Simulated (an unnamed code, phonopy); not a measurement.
## GaSb: highest at Gamma without the LO-TO term against volume, fitted and tested on a withheld row

The database entry behind the starting cell differs from later determinations by our own check (about 0.4 % long), so it need not match the best structure at ambient conditions.

System: GaSb, 1 Ga and 1 Sb in the cell, space group F-43m. From the study “GaSb (F-43m): a volume series of phonon spectra”.

Method: DFT PBEsol, scalar-relativistic, plane waves, PAW; PAW set soft_1 (unnamed code). Settings shared by all rows: cutoff 420 eV. This functional closes the gap of a crystal that is a semiconductor, so the runs use smearing; on a Γ-centred mesh partly filled states at the band edge can then soften the optical modes and make the results hang on the k-mesh, which was not tested here. The gap is near zero in part of this series and the runs use smearing, so partly filled states at the band edge can make or hide a soft mode on these k-meshes; denser meshes were not tried.

The table, with one value held back:

```
volume (Å³/atom)  highest at Gamma without the LO-TO term (cm⁻¹)
          27.678                                          227.33
          28.106                                          222.76
          28.534                                               ?
          28.962                                          213.89
           29.39                                          209.93
          29.961                                          204.83
```

Q: Choose a law, fit it, and give the withheld highest at Gamma without the LO-TO term (volume = 28.534 Å³/atom).

**Law.** A mode with a constant Grüneisen parameter γ obeys ln ω = const − γ ln V, a straight line in u = ln(V/28.962). In symbols, ln ω = c0 + c1 u, with highest at Gamma without the LO-TO term in cm⁻¹.

**Fit.** Least squares on 5 rows: the means are -0.0053534 for u and 5.3734 for ln ω; the sums about the means are Sxx = 0.00417841 and Sxy = -0.00551097. So c1 = Sxy/Sxx = -1.3189 and c0 = 5.3734 − c1 × (-0.0053534) = 5.36634.

```
volume (Å³/atom)          u    ln ω  computed      fit  computed − fit
          27.678  -0.045347  5.4264    227.33  227.272           0.058
          28.106  -0.030002  5.4061    222.76  222.719           0.041
          28.962          0  5.3655    213.89  214.078          -0.188
           29.39    0.01467  5.3468    209.93  209.976          -0.046
          29.961   0.033912  5.3222    204.83  204.714           0.116
```

The slope gives γ = −c1 = 1.32: the frequency falls as the cell expands.

**Prediction.** At volume = 28.534 Å³/atom, u = -0.014888, the fit gives ln ω = 5.3860, so the law predicts 218.323 cm⁻¹. The computed value is 218.18 cm⁻¹, 0.143 below the prediction (0.1 % of it). The row lies between fitted rows, so this is an interpolation.

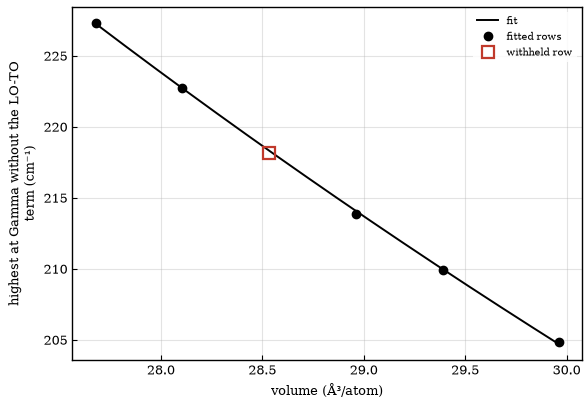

The rows, the fitted law and the withheld row.

Measured cost of this study's runs, whether or not they are used above (unnamed code, PBEsol, GaSb, 2 atoms, cutoff 420 eV), all on 8 threads of Arm Neoverse V2, shared host:

| run | k-mesh | q-mesh | runs | wall time |
| --- | --- | --- | --- | --- |
| SCF | 6×6×6 | – | 1 | 0.97 s |
| cell relaxation | 12×12×12 | – | 2 | 3.3 to 4.2 s each |
| DFPT phonons | 12×12×12 | 4×4×4 | 6 | 3.2 to 4.1 min each |
| SCF | 12×12×12 | – | 5 | 1.1 to 1.4 s each |

[Logs are printed without paths, hosts, clocks, repeated set-up lines and the standing remarks that a program may print on its own settings, such as how far it seeks lower states.]

[Hosts, paths, dates, database ids (printed as entryN), source tags and the programs' standing remarks are cut or masked in the printed files.]

[A step with changed settings may run another functional than the one named; its input shows which.]
